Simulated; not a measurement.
# What CsYbCl3 (Pm-3m) distorts into, part 3 of 3

Aim: this structure of CsYbCl3 (Pm-3m) is to be tested for unstable modes, and one is followed downhill.

DFT PBEsol+U, scalar-relativistic, plane waves, PAW.

So far. Step 5 (Energy along the mode, all amplitudes (two of the runs …): The lowest of the steps tried is at 0.22 Å, 0.988 meV/atom below the parent; the bottom of the well need not coincide with a step. Step 7 (The new phase in its own primitive cell): The largest force component left is 0.10 meV/Å and the pressure is 0.000 GPa, within the tolerances set. The cell now holds 30.94 Å³/atom. The relaxed cell has a = 7.618, c = 18.468 Å (conventional setting).

### 8. Modes of the new phase, k-mesh 3×3×3

A relaxed structure may still be a saddle point, so its zone-centre modes are computed. The response to a homogeneous field gives the Born charges and the dielectric tensor.

File input.yaml:

```yaml
crystal:
  lattice:
    - [3.809070873, 2.1991680939, 6.1559104954]
    - [-3.809070873, 2.1991680939, 6.1559104954]
    - [0.0, -4.3983361878, 6.1559104954]
  atoms:
    - { symbol: Cs, position: [0.25, 0.25, 0.25] }
    - { symbol: Cs, position: [0.75, 0.75, 0.75] }
    - { symbol: Yb, position: [0.5, 0.5, 0.5] }
    - { symbol: Yb, position: [0.0, 0.0, 0.0] }
    - { symbol: Cl, position: [0.7158149616, 0.25, 0.7841850384] }
    - { symbol: Cl, position: [0.2841850384, 0.75, 0.2158149616] }
    - { symbol: Cl, position: [0.7841850384, 0.7158149616, 0.25] }
    - { symbol: Cl, position: [0.2158149616, 0.2841850384, 0.75] }
    - { symbol: Cl, position: [0.75, 0.2158149616, 0.2841850384] }
    - { symbol: Cl, position: [0.25, 0.7841850384, 0.7158149616] }
kpoints:
  mp_grid: { grid: [3, 3, 3] }
hamiltonian:
  xc: pbesol
  hubbard: { sites: [{ species: Yb, l: f, u_eff: 6.0 }] }
scf:
  occupations: { method: fixed }
  convergence: { dr2_threshold: 1.0e-10 }
output:
  eigenvalues: true
phonons:
  method: dfpt
  dielectric: true
  rigid_motions: translations
```

On the command line:

```
dft run input.yaml --threads 8 --pin off --max-ram 14336MiB --backend cpu --events-out ev --progress --plain --runs-dir out
```

Numbers of over 12 decimals in the logs are rounded to 6 here.

Output:

```text
[...]
Crystal: 10 atoms, lattice volume = 309.401 Å³
Basis set: ecut = 420 eV, 6021 PW (Γ), exchange–correlation on 108×108×108 points (8 copies of the dense FFT grid, shifted against one another)
Bands: 65, of which v1, the nominal top of the filled ones, is band 54 counted from 1 (53 counted from 0)
Symmetry: 12 space group operations
k-points: 14 of 27 (irreducible under 1 space group operation, time reversal used)
[...]
SCF iter   1: F=—  HF=-44914.089350 eV  |F-HF|=—  |Δ(HF+E_count)|=         —  Δρ=4.07e-2  dr2=7.08e0  ethr=3.10e-3  ⟨swp⟩=7.9  Hψ=3239  notcnv=0  defer=88
[...]
SCF iter  12: F=-44911.287377 eV  HF=-44911.287377 eV  |F-HF|=0.00e0  |Δ(HF+E_count)|=  2.62e-10  Δρ=8.77e-8  dr2=2.83e-11  ethr=1.00e-12  ⟨swp⟩=20.6  Hψ=9240  notcnv=0
SCF 1 converged in 12 iterations: F = -44911.287377 eV  dr2 = 2.83e-11
[...]
NSCF: frozen V_eff on 13 k-points
[...]
DFPT response loops at Γ: preconditioner auto → Resta (q_TF=auto, 2.289 Å⁻¹)  ε∞=4.4 (no band partly filled); β = 1.00, the filter's whole step (`scf.mixing.beta` (0.50) is not read by the response loops at its default; to damp them type it under 1.00, their step now; it binds the ground state too); Broyden in place of MSR1
── the response to a field inside a basis, on 4×4×4 k-points: an SCF that follows is theirs, and a resumed run solves both again ──
Bands: 55, of which v1, the nominal top of the filled ones, is band 54 counted from 1 (53 counted from 0)
k-points: 10 of 64
[...]
Eigensolver: Dense (10 Hₖ)
SCF iter   1: F=—  HF=-44910.920210 eV  |F-HF|=—  |Δ(HF+E_count)|=         —  Δρ=4.94e-4  dr2=2.58e-4  ethr=1.00e-1
[...]
SCF iter   9: F=-44910.920265 eV  HF=-44910.920265 eV  |F-HF|=1.46e-11  |Δ(HF+E_count)|=  1.16e-10  Δρ=5.07e-8  dr2=9.68e-12  ethr=1.00e-12
SCF 1 converged in 9 iterations: F = -44910.920265 eV  dr2 = 9.68e-12
[...]
SCF converged after 12 iterations
Free energy (F): -44911.287377 eV
[...]
Internal energy: -44911.287377 eV  (E = F + TS)
E sigma→0 (E₀):  -44911.287377 eV
Fermi energy:    5.235518 eV
[...]
--- Band table (eV; the first three rows and the last of 14) ---
  k-point 0: bands = [... 50 lower, 5.0805, 5.2248, 5.2248, 5.2355, 8.3525, 8.8779, 8.8779, 8.8824, ... 7 higher]
  k-point 1: bands = [... 50 lower, 5.0587, 5.1143, 5.1480, 5.1538, 9.2536, 9.4211, 9.4409, 9.5540, ... 7 higher]
  k-point 2: bands = [... 50 lower, 5.0587, 5.1143, 5.1480, 5.1538, 9.2536, 9.4211, 9.4409, 9.5540, ... 7 higher]
  k-point 13: bands = [... 50 lower, 5.0908, 5.1008, 5.1164, 5.1265, 9.6324, 10.0226, 10.0377, 10.2182, ... 7 higher]
Occupation matrices written to <dir>
[...]
k mesh reduced under 1 symmetry operation, with k and −k counted as one. Each operation leaves every solved perturbation unchanged. A smaller set is not considered because the run has a Hubbard term
  ASR residual: 1.040e-4 → 0.000e0 eV/Å²; symmetrization residual: 1.237e-7 eV/Å²
  ASR residual per site (eV/Å²): 2.13e-5 2.13e-5 1.04e-4 1.04e-4 4.72e-5 4.72e-5 4.73e-5 4.73e-5 4.72e-5 4.72e-5
  Γ frequencies (cm⁻¹): -10.66 -10.66 0.00 0.00 0.00 35.11 37.00 44.77 44.77 44.88 44.88 45.52 62.84 62.84 74.87 77.08 82.01 82.01 103.93 110.03 111.84 111.84 111.91 111.91 223.66 223.66 226.96 229.45 229.45 270.15
  ε∞ (high-frequency dielectric tensor):
        3.026964    -0.000000     0.000000
       -0.000000     3.026964     0.000000
        0.000000     0.000000     3.007843
  softest optical mode at Γ: -10.66 cm⁻¹; the repairs (sum rule, projections) moved no ω² at Γ by more than (0.64 cm⁻¹)²
  Born effective charges Z* (e; rows j = field, columns β = displacement):
    site 0:
         1.34879   -0.00000    0.00000
        -0.00000    1.34879   -0.00000
         0.00000    0.00000    1.32705
    site 1:
         1.34879   -0.00000    0.00000
        -0.00000    1.34879   -0.00000
         0.00000    0.00000    1.32705
    site 2:
         2.46936   -0.05723    0.00000
         0.05723    2.46936   -0.00000
         0.00000   -0.00000    2.42211
    site 3:
         2.46936    0.05723    0.00000
        -0.05723    2.46936   -0.00000
         0.00000    0.00000    2.42211
    site 4:
        -1.44459    0.29769   -0.42183
         0.29769   -1.10084    0.24354
        -0.42856    0.24743   -1.24972
    site 5:
        -1.44459    0.29769   -0.42183
         0.29769   -1.10084    0.24354
        -0.42856    0.24743   -1.24972
    site 6:
        -0.92897   -0.00000   -0.00000
        -0.00000   -1.61646   -0.48708
        -0.00000   -0.49486   -1.24972
    site 7:
        -0.92897   -0.00000   -0.00000
        -0.00000   -1.61646   -0.48708
        -0.00000   -0.49486   -1.24972
    site 8:
        -1.44459   -0.29769    0.42183
        -0.29769   -1.10084    0.24354
         0.42856    0.24743   -1.24972
    site 9:
        -1.44459   -0.29769    0.42183
        -0.29769   -1.10084    0.24354
         0.42856    0.24743   -1.24972
  Z* charge neutrality: 2.339e-2 e pre-enforcement
  solved inside a basis spanned on kpoints, on 4×4×4 k-points, its susceptibility summed on 8×8×8: ε∞ is read to err by 1.4e-2, Z* by 3.1e-2 e (field_mesh: kpoints solves on kpoints); Z* is corrected for what the basis lacks
  optical modes at Γ without the LO–TO term, one row a degenerate level:
      ω (cm⁻¹)  modes    IR ((D/Å)²/amu)
        -10.66      2             0.0000
         35.11      1             0.0000
         37.00      1             1.1325
         44.77      2             0.0000
         44.88      2             1.1069
         45.52      1             0.0000
         62.84      2             0.0472
[...]
optical modes at Γ + LO–TO along q̂ = [1.0000, 0.0000, 0.0000]:
      ω (cm⁻¹)  modes    IR ((D/Å)²/amu)
[...]
optical modes at Γ + LO–TO along q̂ = [0.0000, 1.0000, 0.0000]:
      ω (cm⁻¹)  modes    IR ((D/Å)²/amu)
[...]
optical modes at Γ + LO–TO along q̂ = [0.0000, 0.0000, 1.0000]:
      ω (cm⁻¹)  modes    IR ((D/Å)²/amu)
[...]
62.84      2             0.0472
         77.08      1             0.0000
         82.01      2             6.7129
        103.93      1             0.0000
        108.57      1             2.1597
        110.03      1             0.0000
        111.84      2             0.7274
        111.91      2             0.0000
        223.66      2             0.0000
        229.45      2            10.4216
        256.24      1             6.9714
        270.15      1             0.0000
```

It took 79 s on 8 threads of Intel Xeon Platinum 8559C (Emerald Rapids), shared host; peak memory 4.6 GiB; 9.1 min of CPU time.

This step gave:

```yaml
sum_rule_residual_before_enforcement: 1.04e-4 eV/Å²
miss_of_the_charge_sum_rule: 0.02339 e
estimated_error_of_the_dielectric_tensor: 0.01424
estimated_error_of_the_born_charges: 0.03111 e
point_group: -3m
highest_optical_mode_at_the_zone_centre_no_lo_to_term: 270.1 cm⁻¹
lowest_optical_zone_centre_mode: -10.66 cm⁻¹
mean_high_frequency_dielectric_constant: 3.021
largest_born_charge_third_of_the_trace: 2.454 e
top_of_the_zone_centre_spectrum_with_the_field: 270.1 cm⁻¹
```

Without the LO-TO term. Patterns of degenerate modes are one choice out of their space. Modes at Γ, with each element's share of the kinetic energy (negative means imaginary):

| mode | frequency (cm⁻¹) | symmetry | Cs % | Yb % | Cl % |
| --- | --- | --- | --- | --- | --- |
| 1 | -10.7 | Eg | 5 | 0 | 95 |
| 2 | -10.7 | Eg | 5 | 0 | 95 |
| 3 | 0.0 | acoustic | 32 | 42 | 26 |
| 4 | 0.0 | acoustic | 32 | 42 | 26 |
| 5 | 0.0 | acoustic | 32 | 42 | 26 |
| 6 | 35.1 | A2g | 100 | 0 | 0 |
| 7 | 37.0 | A2u | 67 | 17 | 16 |
| 8 | 44.8 | Eg | 95 | 0 | 5 |
| 9 | 44.8 | Eg | 95 | 0 | 5 |
| 10 | 44.9 | Eu | 61 | 22 | 17 |
| 11 | 44.9 | Eu | 61 | 22 | 17 |
| 12 | 45.5 | A1g | 0 | 0 | 100 |
| 13 | 62.8 | Eu | 5 | 6 | 89 |
| 14 | 62.8 | Eu | 5 | 6 | 89 |
| 15 | 74.9 | A2u | 0 | 31 | 69 |
| 16 | 77.1 | A1u | 0 | 6 | 94 |
| 17 | 82.0 | Eu | 2 | 26 | 72 |
| 18 | 82.0 | Eu | 2 | 26 | 72 |
| 19 | 103.9 | A2g | 0 | 0 | 100 |
| 20 | 110.0 | A1u | 0 | 94 | 6 |
| 21 | 111.8 | Eu | 0 | 93 | 7 |
| 22 | 111.8 | Eu | 0 | 93 | 7 |
| 23 | 111.9 | Eg | 0 | 0 | 100 |
| 24 | 111.9 | Eg | 0 | 0 | 100 |
| 25 | 223.7 | Eg | 0 | 0 | 100 |
| 26 | 223.7 | Eg | 0 | 0 | 100 |
| 27 | 227.0 | A2u | 0 | 11 | 89 |
| 28 | 229.4 | Eu | 0 | 11 | 89 |
| 29 | 229.4 | Eu | 0 | 11 | 89 |
| 30 | 270.1 | A2g | 0 | 0 | 100 |

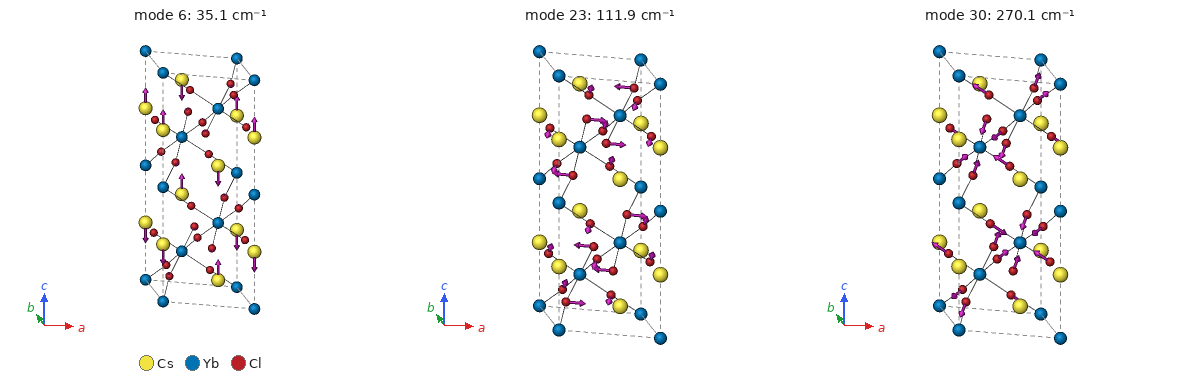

Displacement patterns of modes 6, 23 and 30 at Γ; arrows are exaggerated. Bonds to atoms that aren't drawn are left out. Some periodic images of atoms are drawn too.

Optical modes at the zone centre, without and with the macroscopic field of the longitudinal modes; each column is sorted by frequency, so a row need not hold one and the same mode. Modes with and without the field, by row:

| rank among optical modes | no field (cm⁻¹) | q along (1, 0, 0) (cm⁻¹) | q along (0, 0, 1) (cm⁻¹) |
| --- | --- | --- | --- |
| 1 | -10.7 | -10.7 | -10.7 |
| 2 | -10.7 | -10.7 | -10.7 |
| 3 | 35.1 | 35.1 | 35.1 |
| 4 | 37 | 37 | 44.8 |
| 5 | 44.8 | 44.8 | 44.8 |
| 6 | 44.8 | 44.8 | 44.9 |
| 7 | 44.9 | 44.9 | 44.9 |
| 8 | 44.9 | 45.5 | 45.5 |
| 9 | 45.5 | 49.2 | 46.8 |
| 10 | 62.8 | 62.8 | 62.8 |
| 11 | 62.8 | 63 | 62.8 |
| 12 | 74.9 | 74.9 | 77.1 |
| 13 | 77.1 | 77.1 | 82 |
| 14 | 82 | 82 | 82 |
| 15 | 82 | 103.9 | 103.9 |
| 16 | 103.9 | 105.5 | 108.6 |
| 17 | 110 | 110 | 110 |
| 18 | 111.8 | 111.8 | 111.8 |
| 19 | 111.8 | 111.9 | 111.8 |
| 20 | 111.9 | 111.9 | 111.9 |
| 21 | 111.9 | 123.2 | 111.9 |
| 22 | 223.7 | 223.7 | 223.7 |
| 23 | 223.7 | 223.7 | 223.7 |
| 24 | 227 | 227 | 229.4 |
| 25 | 229.4 | 229.4 | 229.4 |
| 26 | 229.4 | 258.5 | 256.2 |
| 27 | 270.1 | 270.1 | 270.1 |

Born charge (rows field, columns displacement) (e), principal values of the symmetric part by kind of site:

| atom | atoms with these values | low | middle | high | mean |
| --- | --- | --- | --- | --- | --- |
| Cs1 | 2 | 1.33 | 1.35 | 1.35 | 1.34 |
| Yb3 | 2 | 2.42 | 2.47 | 2.47 | 2.45 |
| Cl5 | 6 | -1.96 | -0.93 | -0.91 | -1.27 |

In full for Cs1:

```
1.35 0.00 0.00
0.00 1.35 0.00
0.00 0.00 1.33
```

High-frequency dielectric tensor:

```
3.03 0.00 0.00
0.00 3.03 0.00
0.00 0.00 3.01
```

Transverse modes; imaginary modes are left out. Infrared lines, with heights relative to the strongest:

| position (cm⁻¹) | lines merged | relative intensity |
| --- | --- | --- |
| 35 | 1 | 0.0 |
| 37 | 1 | 11 |
| 45 | 2 | 11 |
| 46 | 1 | 0.0 |
| 63 | 1 | 0.5 |
| 75 | 1 | 27 |
| 77 | 1 | 0.0 |
| 82 | 1 | 64 |
| 104 | 1 | 0.0 |
| 110 | 1 | 0.0 |
| 112 | 2 | 7.0 |
| 224 | 1 | 0.0 |
| 227 | 1 | 50 |
| 230 | 1 | 100 |
| 270 | 1 | 0.0 |

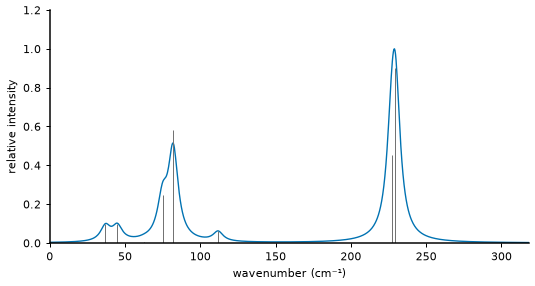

The infrared spectrum, broadened with Lorentzians of width 8 cm⁻¹; bars mark the lines.

Before it was imposed, the acoustic sum rule was missed by 1.0e-4 eV/Å² and the charge sum rule by 0.023 e. Small misses are needed for a sound result but don't prove that mesh and cutoff are converged. The lowest optical mode is imaginary, 10.7i cm⁻¹, so the energy falls along it.

### 9. Results

```yaml
unstable_mode_of_the_parent: q = (-0.5, -0.5, -0.5), 30i cm⁻¹
depth_at_the_lowest_point_sampled: 0.988 meV/atom
largest_atomic_shift_at_that_point: 0.22 Å
space_group_reached_within_0p01_a: R-3c
energy_gained_over_the_parent_first_relaxation_on_the_mesh_of_the_frozen_mode: 1.17 meV/atom
volume_per_atom_phase_reached: 30.9 Å³
gap_on_the_k_mesh_phase_reached: 3.12 eV
lowest_optical_zone_centre_mode_phase_reached: -10.7 cm⁻¹
highest_optical_mode_at_the_zone_centre_no_lo_to_term_phase_reached: 270 cm⁻¹
```

Along this mode the structure falls into R-3c, 1.17 meV/atom below the parent. At the parent's cell the well is 0.988 meV/atom deep on the steps tried, with its lowest point at a shift of 0.22 Å. Relaxing atoms and cell changes the gain by +0.18 meV/atom against the lowest step (energies at zero smearing). The new phase still has an imaginary mode at the zone centre of its cell, so it is a saddle point on the way to a lower structure. How so shallow a well moves with the k mesh was not tested. Of the 3 patterns followed to their end from this parent, this one ends 0.421 meV/atom above the lowest, I4/mcm. Another end point lies within 1 meV/atom; how such a difference moves with mesh and cutoff was not tested. Each path keeps the symmetry of its pattern, so a lower phase may lie along a pattern not tried. Spin-orbit coupling is left out, which can matter for the heavy elements here.

[Logs are printed without paths, hosts, clocks, repeated set-up lines and the standing remarks that a program may print on its own settings, such as how far it seeks lower states.]

[Hosts, paths, dates, database ids (printed as entryN), source tags and the programs' standing remarks are cut or masked in the printed files.]
